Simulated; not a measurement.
**CH2Ge (triplet): PBE, r2SCAN, PBE0, B3LYP, BHLYP over a scan of the distance Ge1–C2, cc-pVTZ**

Aim: run CH2Ge (triplet) with these functionals over a scan of the distance Ge1–C2, and hold them against the top wave-function level at the same points.

The runs use an electronic-structure code, Gaussian basis; cc-pVTZ, all electrons in the functionals.

Plan: PBE, r2SCAN, PBE0, B3LYP, BHLYP, at 1.784 Å; 1.957 Å; 2.194 Å; 2.767 Å; 3.569 Å; 5.355 Å.

1 further run of the same task is left out (for a known fault of the program). Runs told in other sessions of the task aren't counted.

### 1 The geometry

The geometry derives from a PBE0/def2-TZVP stationary point (not a proven minimum). One bond is set to the value named and the two fragments are kept rigid. No spin-orbit coupling is included. The filled d shell of Ge may be among the frozen orbitals whatever the setting's name suggests.

4 atoms, charge 0, spin multiplicity 3.

Atoms are counted from 1 here; the program's logs count them from 0.

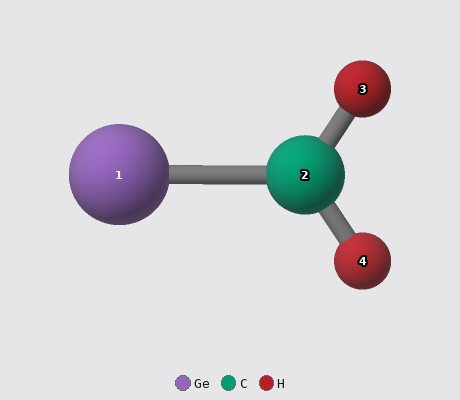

The structure; germanium purple, carbon teal, hydrogen red; atoms are numbered from 1 in the order of the file.

No dispersion term is added. B3LYP takes the VWN-RPA correlation.

The geometry shown and the zero of energy belong to the point 1.957 Å. The yardstick, UCCSDT(Q), and other wave-function levels (R restricted, U unrestricted, valence and pair active spaces) come from earlier runs.

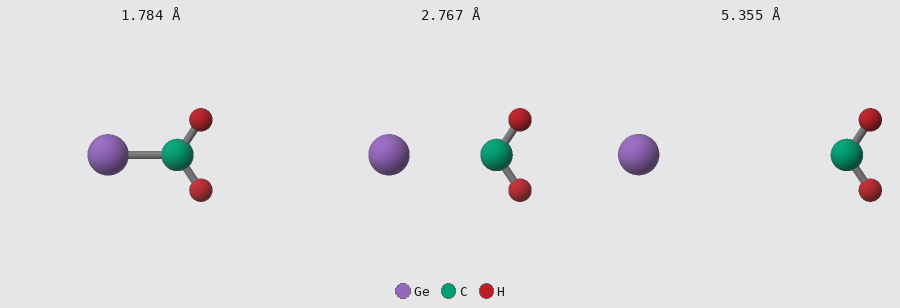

Three points of the scan; sticks are drawn by distance.

### 2 PBE, 1.784 Å

File in.yaml:

```yaml
crystal:
  periodic: [false, false, false]
  atoms:
    - {symbol: Ge, position_ang: [0.000000, 0.000000, 0.302757]}
    - {symbol: C, position_ang: [0.000000, 0.000000, -1.481243]}
    - {symbol: H, position_ang: [0.000000, 0.908852, -2.084213]}
    - {symbol: H, position_ang: [0.000000, -0.908852, -2.084213]}
basis:
  gaussian: {orbitals: cc-pVTZ}
magnetization: {spin_polarized: true, initial_magnetization: 2}
hamiltonian: {xc: {name: PBE}}
output: {orbitals: {seedname: orbitals}}
```

The run is started by

```console
> dft run in.yaml --threads 2 --pin off --events-out ev --progress --plain --max-ram 16896MiB --backend cuda --devices 0, --max-vram 18GiB
```

Standard output, cut to the lines that bear on the results:

```text
Functional definition: PBE
  name "PBE"
  cite "Perdew, Burke & Ernzerhof, Phys. Rev. Lett. 77, 3865 (1996) doi:10.1103/PhysRevLett.77.3865"
  parent pbe
[...]
641 factors; their error is unknown
[...]
mean field -57575.48528151 eV, -2115.8600580297 hartree, gradient 1.1e-5 eV, S^2 2.005315; 10 other end points of the search recorded, 0 dependent functions left out
reference -57575.48531188 eV, -2115.8600591460 hartree; 21, 19 occupied and 80, 82 virtual orbitals, 641 factors
Total energy: -57575.48531188 eV, -2115.8600591460 hartree
```

It took 2.3 s on 1 × H100 (card shared with other runs) with 2 threads of AMD EPYC 7R13, shared host; peak host memory 0.76 GiB.

From the report: ⟨S²⟩ of the determinant 2.005 (pure triplet: 2.00).

### 3 PBE, 1.957 Å

File in.yaml:

```yaml
crystal:
  periodic: [false, false, false]
  atoms:
    - {symbol: Ge, position_ang: [0.000000, 0.000000, 0.330803]}
    - {symbol: C, position_ang: [0.000000, 0.000000, -1.626483]}
    - {symbol: H, position_ang: [0.000000, 0.908852, -2.229454]}
    - {symbol: H, position_ang: [0.000000, -0.908852, -2.229454]}
basis:
  gaussian: {orbitals: cc-pVTZ}
magnetization: {spin_polarized: true, initial_magnetization: 2}
hamiltonian: {xc: {name: PBE}}
output: {orbitals: {seedname: orbitals}}
```

Launched as before.

Standard output, cut to the lines that bear on the results:

```text
Functional definition: PBE
  name "PBE"
  cite "Perdew, Burke & Ernzerhof, Phys. Rev. Lett. 77, 3865 (1996) doi:10.1103/PhysRevLett.77.3865"
  parent pbe
[...]
641 factors; their error is unknown
[...]
mean field -57575.85996758 eV, -2115.8738274889 hartree, gradient 4.5e-5 eV, S^2 2.005353; 11 other end points of the search recorded, 0 dependent functions left out
reference -57575.85999834 eV, -2115.8738286196 hartree; 21, 19 occupied and 80, 82 virtual orbitals, 641 factors
Total energy: -57575.85999834 eV, -2115.8738286196 hartree
```

Wall time 2.1 s (1 × H100 (card shared with other runs) with 2 threads of AMD EPYC 7R13, shared host); peak host memory 0.75 GiB.

From the report: ⟨S²⟩ of the determinant 2.005 (pure triplet: 2.00).

### 4 PBE, 2.194 Å

File in.yaml:

```yaml
crystal:
  periodic: [false, false, false]
  atoms:
    - {symbol: Ge, position_ang: [0.000000, 0.000000, 0.369114]}
    - {symbol: C, position_ang: [0.000000, 0.000000, -1.824886]}
    - {symbol: H, position_ang: [0.000000, 0.908852, -2.427857]}
    - {symbol: H, position_ang: [0.000000, -0.908852, -2.427857]}
basis:
  gaussian: {orbitals: cc-pVTZ}
magnetization: {spin_polarized: true, initial_magnetization: 2}
hamiltonian: {xc: {name: PBE}}
output: {orbitals: {seedname: orbitals}}
```

Launched as before.

Standard output, cut to the lines that bear on the results:

```text
Functional definition: PBE
  name "PBE"
  cite "Perdew, Burke & Ernzerhof, Phys. Rev. Lett. 77, 3865 (1996) doi:10.1103/PhysRevLett.77.3865"
  parent pbe
[...]
641 factors; their error is unknown
[...]
mean field -57575.60574248 eV, -2115.8644848888 hartree, gradient 1.5e-5 eV, S^2 2.005297; 3 other end points of the search recorded, 0 dependent functions left out
reference -57575.60577391 eV, -2115.8644860439 hartree; 21, 19 occupied and 80, 82 virtual orbitals, 641 factors
Total energy: -57575.60577391 eV, -2115.8644860439 hartree
```

It took 3.4 s on 1 × H100 (card shared with other runs) with 2 threads of AMD EPYC 7R13, shared host; peak host memory 0.75 GiB.

From the report: ⟨S²⟩ of the determinant 2.005 (pure triplet: 2.00).

From 1.957 Å: +0.254 eV.

### 5 PBE, 2.767 Å

File in.yaml:

```yaml
crystal:
  periodic: [false, false, false]
  atoms:
    - {symbol: Ge, position_ang: [0.000000, 0.000000, 0.461851]}
    - {symbol: C, position_ang: [0.000000, 0.000000, -2.305149]}
    - {symbol: H, position_ang: [0.000000, 0.908852, -2.908119]}
    - {symbol: H, position_ang: [0.000000, -0.908852, -2.908119]}
basis:
  gaussian: {orbitals: cc-pVTZ}
magnetization: {spin_polarized: true, initial_magnetization: 2}
hamiltonian: {xc: {name: PBE}}
output: {orbitals: {seedname: orbitals}}
```

Same command.

Standard output, cut to the lines that bear on the results:

```text
Functional definition: PBE
  name "PBE"
  cite "Perdew, Burke & Ernzerhof, Phys. Rev. Lett. 77, 3865 (1996) doi:10.1103/PhysRevLett.77.3865"
  parent pbe
[...]
641 factors; their error is unknown
[...]
mean field -57574.11453893 eV, -2115.8096841691 hartree, gradient 4.8e-6 eV, S^2 2.004886; 11 other end points of the search recorded, 0 dependent functions left out
reference -57574.11457222 eV, -2115.8096853927 hartree; 21, 19 occupied and 80, 82 virtual orbitals, 641 factors
Total energy: -57574.11457222 eV, -2115.8096853927 hartree
```

It took 3.9 s on 1 × H100 (card shared with other runs) with 2 threads of AMD EPYC 7R13, shared host; peak host memory 0.75 GiB.

From the report: ⟨S²⟩ of the determinant 2.005 (pure triplet: 2.00).

From 1.957 Å: +1.745 eV.

### 6 PBE, 3.569 Å

File in.yaml:

```yaml
crystal:
  periodic: [false, false, false]
  atoms:
    - {symbol: Ge, position_ang: [0.000000, 0.000000, 0.591651]}
    - {symbol: C, position_ang: [0.000000, 0.000000, -2.977349]}
    - {symbol: H, position_ang: [0.000000, 0.908852, -3.580319]}
    - {symbol: H, position_ang: [0.000000, -0.908852, -3.580319]}
basis:
  gaussian: {orbitals: cc-pVTZ}
magnetization: {spin_polarized: true, initial_magnetization: 2}
hamiltonian: {xc: {name: PBE}}
output: {orbitals: {seedname: orbitals}}
```

Launched as before.

Standard output, cut to the lines that bear on the results:

```text
Functional definition: PBE
  name "PBE"
  cite "Perdew, Burke & Ernzerhof, Phys. Rev. Lett. 77, 3865 (1996) doi:10.1103/PhysRevLett.77.3865"
  parent pbe
[...]
641 factors; their error is unknown
[...]
mean field -57572.53849910 eV, -2115.7517657736 hartree, gradient 3.2e-6 eV, S^2 2.011516; 12 other end points of the search recorded, 0 dependent functions left out
reference -57572.53853447 eV, -2115.7517670735 hartree; 21, 19 occupied and 80, 82 virtual orbitals, 641 factors
Total energy: -57572.53853447 eV, -2115.7517670735 hartree
```

Run time: 7.5 s. Hardware: 1 × H100 (card shared with other runs) with 2 threads of AMD EPYC 7R13, shared host; peak host memory 0.76 GiB.

From the report: ⟨S²⟩ of the determinant 2.012 (pure triplet: 2.00).

From 1.957 Å: +3.321 eV.

### 7 PBE, 5.355 Å

File in.yaml:

```yaml
crystal:
  periodic: [false, false, false]
  atoms:
    - {symbol: Ge, position_ang: [0.000000, 0.000000, 4.317735]}
    - {symbol: C, position_ang: [0.000000, 0.000000, -1.037265]}
    - {symbol: H, position_ang: [0.000000, 0.908852, -1.640235]}
    - {symbol: H, position_ang: [0.000000, -0.908852, -1.640236]}
basis:
  gaussian: {orbitals: cc-pVTZ}
magnetization: {spin_polarized: true, initial_magnetization: 2}
hamiltonian: {xc: {name: PBE}}
output: {orbitals: {seedname: orbitals}}
```

The command is unchanged.

Standard output, cut to the lines that bear on the results:

```text
Functional definition: PBE
  name "PBE"
  cite "Perdew, Burke & Ernzerhof, Phys. Rev. Lett. 77, 3865 (1996) doi:10.1103/PhysRevLett.77.3865"
  parent pbe
[...]
641 factors; their error is unknown
[...]
mean field -57572.04308311 eV, -2115.7335595717 hartree, gradient 3.8e-6 eV, S^2 2.751733; 22 other end points of the search recorded, 0 dependent functions left out
reference -57572.04312229 eV, -2115.7335610117 hartree; 21, 19 occupied and 80, 82 virtual orbitals, 641 factors
Total energy: -57572.04312229 eV, -2115.7335610117 hartree
```

Run time: 12 s. Hardware: 1 × H100 (card shared with other runs) with 2 threads of AMD EPYC 7R13, shared host; peak host memory 0.76 GiB.

From the report: ⟨S²⟩ of the determinant 2.752 (pure triplet: 2.00). The determinant of PBE (⟨S²⟩ 2.75) is far from a pure spin state, so its energy mixes those of several spin states; that is harmless only where they are near-degenerate.

From 1.957 Å: +3.817 eV.

### 8 r2SCAN, 1.784 Å

File in.yaml:

```yaml
crystal:
  periodic: [false, false, false]
  atoms:
    - {symbol: Ge, position_ang: [0.000000, 0.000000, 0.302757]}
    - {symbol: C, position_ang: [0.000000, 0.000000, -1.481243]}
    - {symbol: H, position_ang: [0.000000, 0.908852, -2.084213]}
    - {symbol: H, position_ang: [0.000000, -0.908852, -2.084213]}
basis:
  gaussian: {orbitals: cc-pVTZ}
magnetization: {spin_polarized: true, initial_magnetization: 2}
hamiltonian: {xc: {name: r2SCAN}}
```

Same command.

Standard output, cut to the lines that bear on the results:

```text
Functional definition: r2SCAN
  name "r2SCAN"
  cite "Furness, Kaplan, Ning, Perdew & Sun, J. Phys. Chem. Lett. 11, 8208 (2020) doi:10.1021/acs.jpclett.0c02405"
  cite "Furness, Kaplan, Ning, Perdew & Sun, J. Phys. Chem. Lett. 11, 9248 (2020) doi:10.1021/acs.jpclett.0c03077"
  parent r2scan
[...]
641 factors; their error is unknown
[...]
mean field -57584.70446730 eV, -2116.1988568588 hartree, gradient 3.9e-5 eV, S^2 2.011550; 8 other end points of the search recorded, 0 dependent functions left out
reference -57584.70447872 eV, -2116.1988572784 hartree; 21, 19 occupied and 80, 82 virtual orbitals, 641 factors
Total energy: -57584.70447872 eV, -2116.1988572784 hartree
```

It took 2.4 s on 1 × H100 (card shared with other runs) with 2 threads of AMD EPYC 7R13, shared host; peak host memory 0.77 GiB.

From the report: ⟨S²⟩ of the determinant 2.012 (pure triplet: 2.00).

### 9 r2SCAN, 1.957 Å

File in.yaml:

```yaml
crystal:
  periodic: [false, false, false]
  atoms:
    - {symbol: Ge, position_ang: [0.000000, 0.000000, 0.330803]}
    - {symbol: C, position_ang: [0.000000, 0.000000, -1.626483]}
    - {symbol: H, position_ang: [0.000000, 0.908852, -2.229454]}
    - {symbol: H, position_ang: [0.000000, -0.908852, -2.229454]}
basis:
  gaussian: {orbitals: cc-pVTZ}
magnetization: {spin_polarized: true, initial_magnetization: 2}
hamiltonian: {xc: {name: r2SCAN}}
output: {forces: true}
```

Same command.

Standard output:

```text
Functional definition: r2SCAN
  name "r2SCAN"
  cite "Furness, Kaplan, Ning, Perdew & Sun, J. Phys. Chem. Lett. 11, 8208 (2020) doi:10.1021/acs.jpclett.0c02405"
  cite "Furness, Kaplan, Ning, Perdew & Sun, J. Phys. Chem. Lett. 11, 9248 (2020) doi:10.1021/acs.jpclett.0c03077"
  parent r2scan
  parameter k0 = 0.174
  parameter k1 = 0.065
  parameter a1 = 4.9479
  exchange = r2scan_x(k0 = k0, k1 = k1, a1 = a1)
  correlation = r2scan_c
641 factors; their error is unknown
mean field evaluation 1: about -57570.9974 eV, gradient 4.7e1 eV
mean field evaluation 2: about -57491.5647 eV, gradient 9.6e1 eV
mean field evaluation 4: about -57582.5683 eV, gradient 1.7e1 eV
mean field evaluation 8: about -57585.0295 eV, gradient 1.4e-1 eV
mean field evaluation 16: about -57585.0257 eV, gradient 4.1e-4 eV
mean field evaluation 32: about -57584.2650 eV, gradient 2.0e-1 eV
mean field -57585.02567374 eV, -2116.2106609778 hartree, gradient 5.9e-5 eV, S^2 2.011835; 7 other end points of the search recorded, 0 dependent functions left out
the calculation of the forces begins
reference -57585.02568522 eV, -2116.2106613997 hartree; 21, 19 occupied and 80, 82 virtual orbitals, 641 factors
Total energy: -57585.02568522 eV, -2116.2106613997 hartree
Atom 0 at     0.000000     0.000000     0.330803 Å, force     0.000000     0.000000     0.007968 eV/Å
Atom 1 at     0.000000     0.000000    -1.626483 Å, force    -0.000000    -0.000000    -0.022694 eV/Å
Atom 2 at     0.000000     0.908852    -2.229454 Å, force     0.000000    -0.018815     0.007363 eV/Å
Atom 3 at     0.000000    -0.908852    -2.229454 Å, force     0.000000     0.018815     0.007363 eV/Å
Dipole moment:     0.000000    -0.000000    -0.298365 e Å
```

Run time: 2.1 s. Hardware: 1 × H100 (card shared with other runs) with 2 threads of AMD EPYC 7R13, shared host; peak host memory 0.78 GiB.

From the report: ⟨S²⟩ of the determinant 2.012 (pure triplet: 2.00).

### 10 r2SCAN, 2.194 Å

File in.yaml:

```yaml
crystal:
  periodic: [false, false, false]
  atoms:
    - {symbol: Ge, position_ang: [0.000000, 0.000000, 0.369114]}
    - {symbol: C, position_ang: [0.000000, 0.000000, -1.824886]}
    - {symbol: H, position_ang: [0.000000, 0.908852, -2.427857]}
    - {symbol: H, position_ang: [0.000000, -0.908852, -2.427857]}
basis:
  gaussian: {orbitals: cc-pVTZ}
magnetization: {spin_polarized: true, initial_magnetization: 2}
hamiltonian: {xc: {name: r2SCAN}}
```

Launched as before.

Standard output, cut to the lines that bear on the results:

```text
Functional definition: r2SCAN
  name "r2SCAN"
  cite "Furness, Kaplan, Ning, Perdew & Sun, J. Phys. Chem. Lett. 11, 8208 (2020) doi:10.1021/acs.jpclett.0c02405"
  cite "Furness, Kaplan, Ning, Perdew & Sun, J. Phys. Chem. Lett. 11, 9248 (2020) doi:10.1021/acs.jpclett.0c03077"
  parent r2scan
[...]
641 factors; their error is unknown
[...]
mean field -57584.69971644 eV, -2116.1986822679 hartree, gradient 2.1e-5 eV, S^2 2.012365; 3 other end points of the search recorded, 0 dependent functions left out
reference -57584.69972806 eV, -2116.1986826949 hartree; 21, 19 occupied and 80, 82 virtual orbitals, 641 factors
Total energy: -57584.69972806 eV, -2116.1986826949 hartree
```

It took 3.9 s on 1 × H100 (card shared with other runs) with 2 threads of AMD EPYC 7R13, shared host; peak host memory 0.78 GiB.

From the report: ⟨S²⟩ of the determinant 2.012 (pure triplet: 2.00).

From 1.957 Å: +0.326 eV.

### 11 r2SCAN, 2.767 Å

File in.yaml:

```yaml
crystal:
  periodic: [false, false, false]
  atoms:
    - {symbol: Ge, position_ang: [0.000000, 0.000000, 0.461851]}
    - {symbol: C, position_ang: [0.000000, 0.000000, -2.305149]}
    - {symbol: H, position_ang: [0.000000, 0.908852, -2.908119]}
    - {symbol: H, position_ang: [0.000000, -0.908852, -2.908119]}
basis:
  gaussian: {orbitals: cc-pVTZ}
magnetization: {spin_polarized: true, initial_magnetization: 2}
hamiltonian: {xc: {name: r2SCAN}}
output: {forces: true}
```

Same command.

Standard output:

```text
Functional definition: r2SCAN
  name "r2SCAN"
  cite "Furness, Kaplan, Ning, Perdew & Sun, J. Phys. Chem. Lett. 11, 8208 (2020) doi:10.1021/acs.jpclett.0c02405"
  cite "Furness, Kaplan, Ning, Perdew & Sun, J. Phys. Chem. Lett. 11, 9248 (2020) doi:10.1021/acs.jpclett.0c03077"
  parent r2scan
  parameter k0 = 0.174
  parameter k1 = 0.065
  parameter a1 = 4.9479
  exchange = r2scan_x(k0 = k0, k1 = k1, a1 = a1)
  correlation = r2scan_c
641 factors; their error is unknown
mean field evaluation 1: about -57575.4530 eV, gradient 3.4e1 eV
mean field evaluation 2: about -57501.0892 eV, gradient 7.2e1 eV
mean field evaluation 4: about -57582.9805 eV, gradient 4.8e0 eV
mean field evaluation 8: about -57583.0774 eV, gradient 1.1e-1 eV
mean field evaluation 16: about -57583.0716 eV, gradient 8.5e-3 eV
mean field evaluation 32: about -57579.6118 eV, gradient 9.8e0 eV
mean field evaluation 64: about -57580.8060 eV, gradient 1.5e0 eV
mean field -57583.07161195 eV, -2116.1388505313 hartree, gradient 6.5e-6 eV, S^2 2.021523; 11 other end points of the search recorded, 0 dependent functions left out
the calculation of the forces begins
reference -57583.07162430 eV, -2116.1388509851 hartree; 21, 19 occupied and 80, 82 virtual orbitals, 641 factors
Total energy: -57583.07162430 eV, -2116.1388509851 hartree
Atom 0 at     0.000000     0.000000     0.461851 Å, force     0.000000     0.000000    -2.773534 eV/Å
Atom 1 at     0.000000     0.000000    -2.305149 Å, force    -0.000000     0.000000     2.183689 eV/Å
Atom 2 at     0.000000     0.908852    -2.908119 Å, force     0.000000     0.166771     0.294923 eV/Å
Atom 3 at     0.000000    -0.908852    -2.908119 Å, force     0.000000    -0.166771     0.294923 eV/Å
Dipole moment:    -0.000000     0.000000     0.238993 e Å
```

Run time: 4.6 s. Hardware: 1 × H100 (card shared with other runs) with 2 threads of AMD EPYC 7R13, shared host; peak host memory 0.78 GiB.

From the report: ⟨S²⟩ of the determinant 2.022 (pure triplet: 2.00).

From 1.957 Å: +1.954 eV.

### 12 r2SCAN, 3.569 Å

File in.yaml:

```yaml
crystal:
  periodic: [false, false, false]
  atoms:
    - {symbol: Ge, position_ang: [0.000000, 0.000000, 0.591651]}
    - {symbol: C, position_ang: [0.000000, 0.000000, -2.977349]}
    - {symbol: H, position_ang: [0.000000, 0.908852, -3.580319]}
    - {symbol: H, position_ang: [0.000000, -0.908852, -3.580319]}
basis:
  gaussian: {orbitals: cc-pVTZ}
magnetization: {spin_polarized: true, initial_magnetization: 2}
hamiltonian: {xc: {name: r2SCAN}}
```

Launched as before.

Standard output, cut to the lines that bear on the results:

```text
Functional definition: r2SCAN
  name "r2SCAN"
  cite "Furness, Kaplan, Ning, Perdew & Sun, J. Phys. Chem. Lett. 11, 8208 (2020) doi:10.1021/acs.jpclett.0c02405"
  cite "Furness, Kaplan, Ning, Perdew & Sun, J. Phys. Chem. Lett. 11, 9248 (2020) doi:10.1021/acs.jpclett.0c03077"
  parent r2scan
[...]
641 factors; their error is unknown
[...]
mean field -57581.63486344 eV, -2116.0860509975 hartree, gradient 4.8e-6 eV, S^2 2.697048; 19 other end points of the search recorded, 0 dependent functions left out
reference -57581.63487664 eV, -2116.0860514825 hartree; 21, 19 occupied and 80, 82 virtual orbitals, 641 factors
Total energy: -57581.63487664 eV, -2116.0860514825 hartree
```

Wall time 22 s (1 × H100 (card shared with other runs) with 2 threads of AMD EPYC 7R13, shared host); peak host memory 0.79 GiB.

From the report: ⟨S²⟩ of the determinant 2.697 (pure triplet: 2.00). The determinant of r2SCAN (⟨S²⟩ 2.70) is far from a pure spin state, so its energy mixes those of several spin states; that is harmless only where they are near-degenerate.

From 1.957 Å: +3.391 eV.

### 13 r2SCAN, 5.355 Å

File in.yaml:

```yaml
crystal:
  periodic: [false, false, false]
  atoms:
    - {symbol: Ge, position_ang: [0.000000, 0.000000, 4.317735]}
    - {symbol: C, position_ang: [0.000000, 0.000000, -1.037265]}
    - {symbol: H, position_ang: [0.000000, 0.908852, -1.640235]}
    - {symbol: H, position_ang: [0.000000, -0.908852, -1.640236]}
basis:
  gaussian: {orbitals: cc-pVTZ}
magnetization: {spin_polarized: true, initial_magnetization: 2}
hamiltonian: {xc: {name: r2SCAN}}
```

The command is unchanged.

Standard output, cut to the lines that bear on the results:

```text
Functional definition: r2SCAN
  name "r2SCAN"
  cite "Furness, Kaplan, Ning, Perdew & Sun, J. Phys. Chem. Lett. 11, 8208 (2020) doi:10.1021/acs.jpclett.0c02405"
  cite "Furness, Kaplan, Ning, Perdew & Sun, J. Phys. Chem. Lett. 11, 9248 (2020) doi:10.1021/acs.jpclett.0c03077"
  parent r2scan
[...]
641 factors; their error is unknown
[...]
mean field -57581.33956494 eV, -2116.0751989778 hartree, gradient 7.7e-6 eV, S^2 2.824452; 23 other end points of the search recorded, 0 dependent functions left out
reference -57581.33957931 eV, -2116.0751995057 hartree; 21, 19 occupied and 80, 82 virtual orbitals, 641 factors
Total energy: -57581.33957931 eV, -2116.0751995057 hartree
```

Wall time 16 s (1 × H100 (card shared with other runs) with 2 threads of AMD EPYC 7R13, shared host); peak host memory 0.79 GiB.

From the report: ⟨S²⟩ of the determinant 2.824 (pure triplet: 2.00). The determinant of r2SCAN (⟨S²⟩ 2.82) is far from a pure spin state, so its energy mixes those of several spin states; that is harmless only where they are near-degenerate.

From 1.957 Å: +3.686 eV.

### 14 PBE0, 1.784 Å

File in.yaml:

```yaml
crystal:
  periodic: [false, false, false]
  atoms:
    - {symbol: Ge, position_ang: [0.000000, 0.000000, 0.302757]}
    - {symbol: C, position_ang: [0.000000, 0.000000, -1.481243]}
    - {symbol: H, position_ang: [0.000000, 0.908852, -2.084213]}
    - {symbol: H, position_ang: [0.000000, -0.908852, -2.084213]}
basis:
  gaussian: {orbitals: cc-pVTZ}
magnetization: {spin_polarized: true, initial_magnetization: 2}
hamiltonian: {xc: {name: PBE0}}
output: {orbitals: {seedname: orbitals}}
```

The command is unchanged.

Standard output, cut to the lines that bear on the results:

```text
Functional definition: PBE0
  name "PBE0"
  cite "Adamo & Barone, J. Chem. Phys. 110, 6158 (1999) doi:10.1063/1.478522"
  cite "Perdew, Burke & Ernzerhof, Phys. Rev. Lett. 77, 3865 (1996) doi:10.1103/PhysRevLett.77.3865"
  parent pbe
[...]
707 factors; their error is unknown
[...]
mean field -57577.14904561 eV, -2115.9212002326 hartree, gradient 2.1e-5 eV, S^2 2.007811; 3 other end points of the search recorded, 0 dependent functions left out
reference -57577.14906817 eV, -2115.9212010617 hartree; 21, 19 occupied and 80, 82 virtual orbitals, 707 factors
Total energy: -57577.14906817 eV, -2115.9212010617 hartree
```

Wall time 1.9 s (1 × H100 (card shared with other runs) with 2 threads of AMD EPYC 7R13, shared host); peak host memory 0.76 GiB.

From the report: ⟨S²⟩ of the determinant 2.008 (pure triplet: 2.00).

(Part 1 of 3 ends here.)
